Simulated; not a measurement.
# From HSE06 to G0W0: HgS (P3_221), part 2 of 2

How far does one-shot GW move the HSE06 gap of HgS (P3_221)?

HSE06, then G0W0 on it, plane waves, PAW. Known limits of the many-body steps: finite bands, screening cutoff and k mesh; no spin-orbit coupling in G0W0; d shells not analysed.

So far. Step 2 (HSE06 levels on the mesh and at listed points): Over mesh and listed points the gap is 2.606 eV, from k = (0.000, 0.000, 0.300) to k = Γ. The least direct gap found is 2.631 eV, at k = Γ. On the 6×6×2 mesh alone the same run gives 2.626 eV, so that mesh misses an edge of HSE06: 2.626 − 2.606 = +0.020 eV.

In doubt: masses and optical values from hybrid runs of this build are listed as unsure (step 3), which bears on the screening that GW takes from such a start.

### Step 3. One-shot GW

G0W0 replaces the xc potential by a self-energy built once from the orbitals of the start. Levels are corrected in the window of bands that the input names, at points of the mesh.

This step: G0W0 on HSE06, plane waves, PAW.

The input, input.yaml:

```yaml
crystal:
  lattice:
    - [4.4307081365, 0.0, 0.0]
    - [-2.2153540683, 3.837105803, 0.0]
    - [0.0, 0.0, 9.745591]
  atoms:
    - { symbol: Hg, position: [0.24155, 0.0, 0.66666667] }
    - { symbol: Hg, position: [0.75845, 0.75845, 0.0] }
    - { symbol: Hg, position: [0.0, 0.24155, 0.33333333] }
    - { symbol: S, position: [0.543488, 0.0, 0.16666667] }
    - { symbol: S, position: [0.456512, 0.456512, 0.5] }
    - { symbol: S, position: [0.0, 0.543488, 0.83333333] }
kpoints:
  mp_grid: { grid: [6, 6, 2] }
hamiltonian:
  xc: hse06
scf:
  occupations: { method: fixed }
gw:
  n_empty_bands: 457
  ecut_chi: 114
  qp_bands: [v2, c2]
  qp_kpoints: band_edges
  screening: { model: contour_deformation }
```

Launch:

```sh
$ dft run input.yaml --threads 3 --pin off --max-ram 64512MiB --backend cuda --events-out ev --progress --plain --runs-dir out --devices 1 --max-vram 24GiB  # rebuilt from the run's record
```

Numbers of over 12 decimals in the logs are rounded to 6 here.

The log of the run:

```text
GPUs: using 1 of 1 available (devices: 1).
[...]
GPU FFT provider: cuFFT
GPU libraries: cuBLAS 13.8.2, cuFFT 12.4.0, cuSOLVER 12.3.4
Crystal: 6 atoms, lattice volume = 165.686 Å³
Basis set: ecut = 420 eV, 3267 PW (Γ)
Bands: 47, of which v1, the nominal top of the filled ones, is band 39 counted from 1 (38 counted from 0)
Symmetry: 6 space group operations
[...]
k-points: 14 of 72 (time reversal used)
[...]
GPU buffer pool allocated for 64800 grid points (all kernels)
[...]
SCF iter   1: F=—  HF=-44147.462944 eV  |F-HF|=—  |Δ(HF+E_count)|=         —  Δρ=2.53e-3  dr2=8.68e-3  ethr=1.77e-3  ⟨swp⟩=9.1  Hψ=2986  notcnv=0
[...]
SCF iter   3: F=-44147.462559 eV  HF=-44147.462360 eV  |F-HF|=1.99e-4  |Δ(HF+E_count)|=   1.86e-4  Δρ=4.42e-4  dr2=1.11e-4  ethr=1.42e-7  ⟨swp⟩=2.0  Hψ=3340  notcnv=0
SCF 1 stopped early in 3 iterations: F = -44147.462559 eV  dr2 = 1.11e-4
[...]
GPU FFT provider: cuFFT
GPU libraries: cuBLAS 13.8.2, cuFFT 12.4.0, cuSOLVER 12.3.4
[...]
GPU buffer pool allocated for 64800 grid points (all kernels)
[...]
Frozen-core exchange: fock
SCF iter   1: F=—  HF=-44159.022355 eV  |F-HF|=—  |Δ(HF+E_count)|=         —  Δρ=7.71e-3  dr2=7.45e-2  ethr=1.43e-6  ⟨swp⟩=6.4  Hψ=3244  notcnv=0
[...]
SCF iter   6: F=-44159.024261 eV  HF=-44159.024262 eV  |F-HF|=4.29e-7  |Δ(HF+E_count)|=   1.48e-5  Δρ=2.87e-5  dr2=4.78e-6  ethr=6.31e-8  ⟨swp⟩=3.0  Hψ=1827  notcnv=0
SCF 2 stopped early in 6 iterations: F = -44159.024261 eV  dr2 = 4.78e-6
[...]
hybrid outer 1: dexx = +3.170e-2 eV, tail = 8.43e-5 eV
GPU FFT provider: cuFFT
GPU libraries: cuBLAS 13.8.2, cuFFT 12.4.0, cuSOLVER 12.3.4
GPU buffer pool allocated for 64800 grid points (all kernels)
[...]
Frozen-core exchange: fock
SCF iter   1: F=—  HF=-44159.024342 eV  |F-HF|=—  |Δ(HF+E_count)|=         —  Δρ=5.65e-5  dr2=1.96e-6  ethr=5.41e-7  ⟨swp⟩=3.0  Hψ=1645  notcnv=0
[...]
SCF iter   3: F=-44159.024342 eV  HF=-44159.024342 eV  |F-HF|=1.43e-8  |Δ(HF+E_count)|=   4.62e-7  Δρ=2.68e-6  dr2=1.88e-8  ethr=2.00e-10  ⟨swp⟩=4.8  Hψ=1967  notcnv=0  defer=1
SCF 3 converged in 3 iterations: F = -44159.024342 eV  dr2 = 1.88e-8
[...]
NSCF: frozen V_eff on 14 k-points
Exchange-term sweep: 0 of 14 (spin, k) points
Exchange-term sweep: 1 of 14 (spin, k) points
Exchange-term sweep: 2 of 14 (spin, k) points
Exchange-term sweep: 3 of 14 (spin, k) points
Exchange-term sweep: 4 of 14 (spin, k) points
Exchange-term sweep: 5 of 14 (spin, k) points
Exchange-term sweep: 6 of 14 (spin, k) points
Exchange-term sweep: 7 of 14 (spin, k) points
Exchange-term sweep: 8 of 14 (spin, k) points
Exchange-term sweep: 9 of 14 (spin, k) points
Exchange-term sweep: 10 of 14 (spin, k) points
Exchange-term sweep: 11 of 14 (spin, k) points
Exchange-term sweep: 12 of 14 (spin, k) points
Exchange-term sweep: 13 of 14 (spin, k) points
Exchange-term sweep: 14 of 14 (spin, k) points
G₀W₀ screening: q 1/14
[... further progress lines ...]
[...]
Free energy (F): -44159.024342 eV
Frozen-core exchange: fock
[...]
Internal energy: -44159.024342 eV  (E = F + TS)
E sigma→0 (E₀):  -44159.024342 eV
Fermi energy:    5.790851 eV
[...]
--- Band table (eV; the first three rows and the last of 14) ---
  k-point 0: bands = [... 35 lower, 4.6368, 5.6621, 5.7849, 5.7849, 8.4164, 10.2933, 10.2933]
  k-point 1: bands = [... 35 lower, 4.7239, 5.7322, 5.7909, 5.7909, 9.3149, 9.3149, 9.9754]
  k-point 2: bands = [... 35 lower, 4.8117, 5.2814, 5.5078, 5.7321, 8.8550, 10.5424, 10.7512]
  k-point 13: bands = [... 35 lower, 4.0809, 4.4249, 4.4249, 5.3130, 9.9793, 10.4250, 10.4250]
  guard bands above this table: 5 of the run's 47 bands. The solve was not asked for them (output.publish_guard_bands: true or output.eigenvalues: true publishes all)
--- G₀W₀: contour deformation, 7 samples at zero and on the imaginary axis and 1 off it, 72 q-points, 457 empty bands' worth ---
  eigenvalues of the whole cell's RPA ε∞ on this k-mesh (on a slab, of 1 + 4πα/V) = 4.4235, 4.4235, 5.7756; static W/v taken at q = 0 is 0.201026
  gw.qp_kpoints: band_edges: 14 of 14 stored k-points solved, in 1 pass; an edge of the gap read off the rows below is read off those points alone
    ik  band        ε_KS         Σx   Σc(E_QP)       V_xc       Z   E_QP_lin       E_QP  E_QP is
     0    38      5.7849   -19.7997     2.2317   -17.3576  0.7676     5.5737     5.5744  root
     0    39      5.7849   -19.7997     2.2317   -17.3576  0.7676     5.5737     5.5744  root
     0    40      8.4164   -13.5343    -2.9094   -16.7629  0.8051     8.7364     8.7355  root
     0    41     10.2933    -8.7160    -3.5255   -12.3952  0.8104    10.4473    10.4469  root
     1    38      5.7909   -19.9565     2.2391   -17.5061  0.7681     5.5789     5.5796  root
     1    39      5.7909   -19.9565     2.2391   -17.5061  0.7681     5.5789     5.5796  root
     1    40      9.3149   -12.4417    -3.3108   -16.0695  0.8001     9.6330     9.6320  root
     1    41      9.3149   -12.4417    -3.3108   -16.0695  0.8001     9.6330     9.6320  root
     2    38      5.5078   -19.4487     2.3141   -16.9135  0.7646     5.2859     5.2867  root
     2    39      5.7321   -19.4860     2.2283   -17.0373  0.7668     5.5110     5.5117  root
     2    40      8.8550   -12.3164    -3.1896   -15.7950  0.8040     9.1448     9.1440  root
     2    41     10.5424   -10.7177    -3.7729   -14.7971  0.7939    10.8501    10.8489  root
     3    38      5.4761   -19.0094     2.3346   -16.4527  0.7619     5.2531     5.2539  root
     3    39      5.7302   -19.8810     2.2167   -17.4464  0.7691     5.5115     5.5122  root
     3    40      9.5302   -12.0739    -3.4476   -15.8401  0.7990     9.8499     9.8488  root
     3    41      9.6128   -11.7855    -3.4617   -15.5452  0.7993     9.9118     9.9108  root
     4    38      5.3143   -19.5178     2.3016   -16.9917  0.7655     5.0890     5.0898  root
     4    39      5.5337   -19.3331     2.2393   -16.8587  0.7667     5.2979     5.2987  root
     4    40      9.5200   -10.6578    -3.4416   -14.3858  0.8040     9.8072     9.8063  root
     4    41      9.9617   -10.4543    -3.6346   -14.3587  0.8010    10.2323    10.2315  root
     5    38      5.2922   -18.7743     2.3057   -16.2394  0.7619     5.0621     5.0629  root
     5    39      5.4939   -19.4555     2.2502   -16.9771  0.7668     5.2649     5.2656  root
     5    40      9.4061   -11.2801    -3.4708   -15.0591  0.8041     9.7153     9.7143  root
     5    41      9.8719    -9.8052    -3.5531   -13.6018  0.8048    10.1161    10.1155  root
     6    38      5.2538   -19.6226     2.3018   -17.0972  0.7660     5.0295     5.0303  root
     6    39      5.3893   -19.3034     2.2655   -16.7991  0.7661     5.1497     5.1505  root
     6    40      9.0907    -8.9408    -3.3591   -12.5084  0.8147     9.2996     9.2992  root
     6    41     10.0898   -10.9122    -3.6661   -14.8941  0.7990    10.4067    10.4055  root
     7    38      5.3341   -19.0657     2.2649   -16.5611  0.7648     5.0935     5.0944  root
     7    39      5.3600   -19.0958     2.2263   -16.6456  0.7655     5.1354     5.1361  root
     7    40      9.2219   -11.0267    -3.4026   -14.7251  0.8068     9.5185     9.5177  root
     7    41      9.9693   -10.8902    -3.5421   -14.7717  0.7966    10.3100    10.3087  root
     8    38      5.0605   -19.0191     2.2382   -16.5330  0.7664     4.8116     4.8126  root
     8    39      5.6181   -19.3815     2.2355   -16.9195  0.7666     5.3910     5.3917  root
     8    40      9.6058   -11.5509    -3.5067   -15.3433  0.7996     9.8923     9.8915  root
     8    41     10.1553   -10.7128    -3.6997   -14.7483  0.7960    10.4925    10.4912  root
     9    38      5.2438   -18.9911     2.2855   -16.4676  0.7641     5.0049     5.0058  root
     9    39      5.4645   -19.3173     2.2643   -16.8223  0.7665     5.2331     5.2339  root
     9    40      9.6057   -11.0139    -3.5281   -14.8311  0.8021     9.8957     9.8948  root
     9    41      9.8946   -10.9512    -3.6353   -14.8793  0.8009    10.1884    10.1874  root
[...]
11    38      5.0299   -18.8376     2.2989   -16.2969  0.7632     4.7871     4.7881  root
    11    39      5.3801   -19.2386     2.1865   -16.8130  0.7682     5.1401     5.1410  root
    11    40      9.5742   -10.2900    -3.5307   -14.0908  0.8059     9.8450     9.8443  root
    11    41     10.0110   -10.3899    -3.6024   -14.3008  0.7995    10.3205    10.3195  root
    12    38      5.2346   -19.2805     2.1588   -16.8926  0.7687     5.0048     5.0056  root
    12    39      5.2346   -19.2805     2.1588   -16.8926  0.7687     5.0048     5.0056  root
    12    40      9.7728    -9.5111    -3.6631   -13.4163  0.8105    10.0155    10.0149  root
    12    41      9.9176    -9.7127    -3.6658   -13.6610  0.8041    10.2009    10.2000  root
    13    38      4.4249   -18.1054     2.5073   -15.3443  0.7528     4.1699     4.1712  root
    13    39      5.3130   -19.1078     2.1171   -16.7251  0.7711     5.0463     5.0474  root
    13    40      9.9793   -10.0605    -3.5685   -13.9328  0.8005    10.2841    10.2831  root
    13    41     10.4250   -11.2779    -3.8125   -15.4342  0.7914    10.7704    10.7689  root
```

Elapsed: 1.8 min, on 1 × NVIDIA H100 80GB HBM3 (shared by 3 runs) with 3 threads of AMD EPYC 7R13 (Zen 3), shared host; peak memory 2.5 GiB; 2.4 min of CPU time.

This step gave:

```yaml
bands_summed: 496
rpa_eps_infinity_on_this_mesh_eigenvalues: 4.423, 4.423, 5.776
plane_waves_in_the_screening_matrix: 461
q_points_in_the_mesh: 72
g0w0_gap_over_the_corrected_points: 3.156 eV
k_of_the_valence_top: 0, 0, -0.5
k_of_the_conduction_bottom: 0, 0, 0
starting_gap_on_the_mesh: 2.626 eV
z_at_the_valence_top: 0.7681
z_at_the_conduction_bottom: 0.8051
least_direct_g0w0_gap_over_the_corrected_points: 3.161 eV
```

Over all 14 irreducible mesh points the G0W0 gap is 3.156 eV, from k = (0.000, 0.000, -0.500) to k = Γ. The HSE06 gap of this run on the mesh is 2.626 eV. The two states that bound the G0W0 gap lie that far apart at the start, so the correction of the gap is 3.156 − 2.626 = +0.530 eV.

Labels follow the order of the start: v1 is the top filled band, c1 the lowest empty one; levels that stay degenerate share a row, the window can cut a multiplet, doubted levels are not marked in this list, bands outside the window were not corrected, and the list may be a part of the corrected levels. Levels before and after the correction, in eV, zero at the valence-band top of each column:

|  | conduction bottom | valence top |
| --- | --- | --- |
| HSE06 | 2.63 | 0.00 |
| G0W0 | 3.16 | 0.00 |

|  | level | occupation | energy (eV) |
| --- | --- | --- | --- |
| HSE06 | Γ v2-v1 | 2 | -0.006 |
| HSE06 | Γ c1 | 0 | 2.626 |
| HSE06 | Γ c2 | 0 | 4.502 |
| HSE06 | (0 0 -0.5) v2-v1 | 2 | 0.000 |
| HSE06 | (0 0 -0.5) c1-c2 | 0 | 3.524 |
| G0W0 | Γ v2-v1 | 2 | -0.005 |
| G0W0 | Γ c1 | 0 | 3.156 |
| G0W0 | Γ c2 | 0 | 4.867 |
| G0W0 | (0 0 -0.5) v2-v1 | 2 | 0.000 |
| G0W0 | (0 0 -0.5) c1-c2 | 0 | 4.052 |

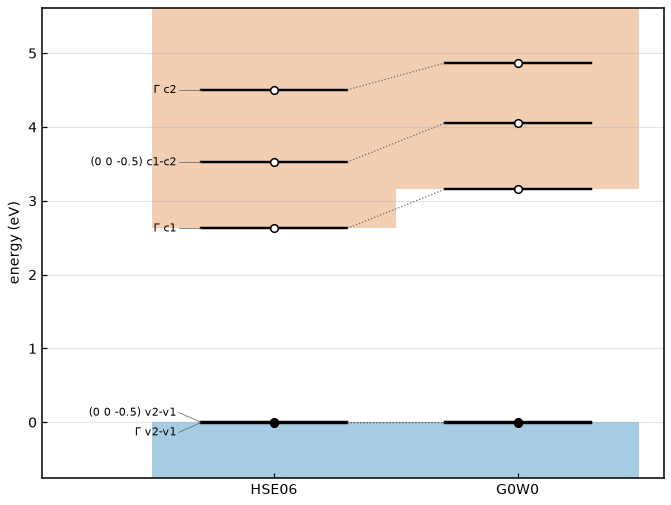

Levels before and after the correction. Shaded: valence and conduction bands. Filled marks are occupied levels, open marks empty ones.

The parts of the quasiparticle energy for the two states that bound the G0W0 gap, in eV on the run's own scale (QP = start + Σx + Σc − Vxc, with Σc at the quasiparticle energy):

| edge | k | band | start | Σx | Σc | Vxc | Z | QP |
| --- | --- | --- | --- | --- | --- | --- | --- | --- |
| valence top | (0.000, 0.000, -0.500) | 38 | 5.791 | −19.956 | 2.239 | −17.506 | 0.768 | 5.580 |
| conduction bottom | Γ | 40 | 8.416 | −13.534 | −2.909 | −16.763 | 0.805 | 8.736 |

For a hybrid start, Vxc holds its share of exact exchange.

### Step 4. The runs together

Each gap is the least one over the points named; times are wall times on shared hosts, not benchmarks. A G0W0 time includes the run's own self-consistent start. Runs with listed points see these and the mesh alone, so an edge that moves elsewhere is missed.

| level | mesh | files, cutoff | bands summed, screening | points | gap (eV) | valence top | conduction bottom | least direct gap (eV) | time |
| --- | --- | --- | --- | --- | --- | --- | --- | --- | --- |
| HSE06 | 6×6×2 | soft_2 PAW, 420 eV | - | mesh and listed points | 2.606 | (0.000, 0.000, 0.300) | Γ | 2.631 | 29 s |
| G0W0@HSE06 | 6×6×2 | soft_2 PAW, 420 eV | 496, 114 eV | all 14 irreducible mesh points | 3.156 | (0.000, 0.000, -0.500) | Γ | 3.161 | 1.8 min |

### Step 5. What came out

```json
{
 "HSE06 gap over mesh and listed points": "2.606 eV, from k = (0.000, 0.000, 0.300) to k = Γ",
 "G0W0@HSE06 gap over all 14 irreducible mesh points": "3.156 eV, from k = (0.000, 0.000, -0.500) to k = Γ",
 "GW settings": "6×6×2 mesh, 457 empty bands, screening to 114 eV",
 "known limits": "finite bands, screening cutoff and k mesh; no spin-orbit coupling in G0W0; d shells not analysed"
}
```

**Reading.** Over all 14 irreducible mesh points the G0W0 gap is 3.156 eV, from k = (0.000, 0.000, -0.500) to k = Γ. The HSE06 gap of this run on the mesh is 2.626 eV. The two states that bound the G0W0 gap lie that far apart at the start, so the correction of the gap is 3.156 − 2.626 = +0.530 eV. The valence state moves by 5.580 − 5.791 = −0.211 eV and the conduction state by 8.736 − 8.416 = +0.320 eV, on the run's own scale; how far single levels stand from their limit in bands is not shown. Over mesh and listed points, HSE06 puts the valence top at k = (0.000, 0.000, 0.300), where no G0W0 correction was computed. The G0W0 gap over the whole zone is therefore not known from this run; at its settings it can only be equal to or under the 3.156 eV found, and no correction is carried over from another point. For the start itself the gap is 2.606 eV over mesh and listed points and 2.626 eV on the mesh of the G0W0 run. No second run with other bands and screening cutoff is shown, so the distance to the basis limit is not known. On another start, G0W0@PBE runs of this series (6×6×2 mesh, soft_2 PAW; not shown as steps) give 2.625 eV with 200 bands and 57 eV, 2.657 eV with 496 bands and 114 eV and 2.667 eV with 1024 bands and 190 eV. G0W0 on other starts in this series, not shown as steps and not all at these settings: 2.657 eV on PBE (6×6×2, soft_2 PAW, 496 bands, 114 eV) and 2.563 eV on LDA (6×6×2, soft_2 PAW, 496 bands, 114 eV). Two runs of this series at another level, not shown as steps, test spin-orbit coupling. PBE+SOC against PBE: 1.686 − 1.681 = +0.005 eV, with the same mesh, set of files (read in its fully relativistic form for the spin-orbit run) and cutoff, and both edges at the same k points. The spin-orbit run sees mesh and listed points alone, so its gap is an upper bound: the coupling can move an edge off these points, the more so as this crystal has no centre of inversion, and the change over the zone, its sign included where it is small, is not known. What spin-orbit coupling does to the G0W0 levels was not computed, so no sum with the G0W0 gap is formed. The G0W0 runs are scalar-relativistic. One-shot GW is known to converge slowly in bands for compounds with shallow d shells. The cell holds Hg; the filling of the d shell and its place against the gap were not analysed here. No pair of G0W0 runs that differ in the mesh alone is shown (6×6×2 is a supercell whose nearest images lie 19 Å apart), so the error from the mesh is not known here. G0W0 is shown with one set of atomic data (soft_2 PAW), so the error from the files is not known here.

[Paths, hosts, dates, memory and timing lines, banners, echoed tables and standing remarks are left out of the program output.]

[Logs are printed without paths, hosts, clocks, repeated set-up lines and the standing remarks that a program may print on its own settings, such as how far it seeks lower states.]

[Runs of the session that timed out or met a known fault of the program may be left out.]

[Cells called generated may have been cut or substituted from an entry of the Crystallography Open Database or the Materials Project.]

[Hosts, paths, dates, database ids (printed as entryN), source tags and the programs' standing remarks are cut or masked in the printed files.]

[Where an RPA ε∞ is given, it is that of the G0W0 mesh and is not shown converged in it. Names of k-points follow the symmetry that the program found, which can be lower than the space group named. Band edges on a path are those of the sampled points; other points can move an edge, and change direct to indirect where valleys lie close.]

[Hybrid gaps are those of their k-mesh and are not shown converged in it.]
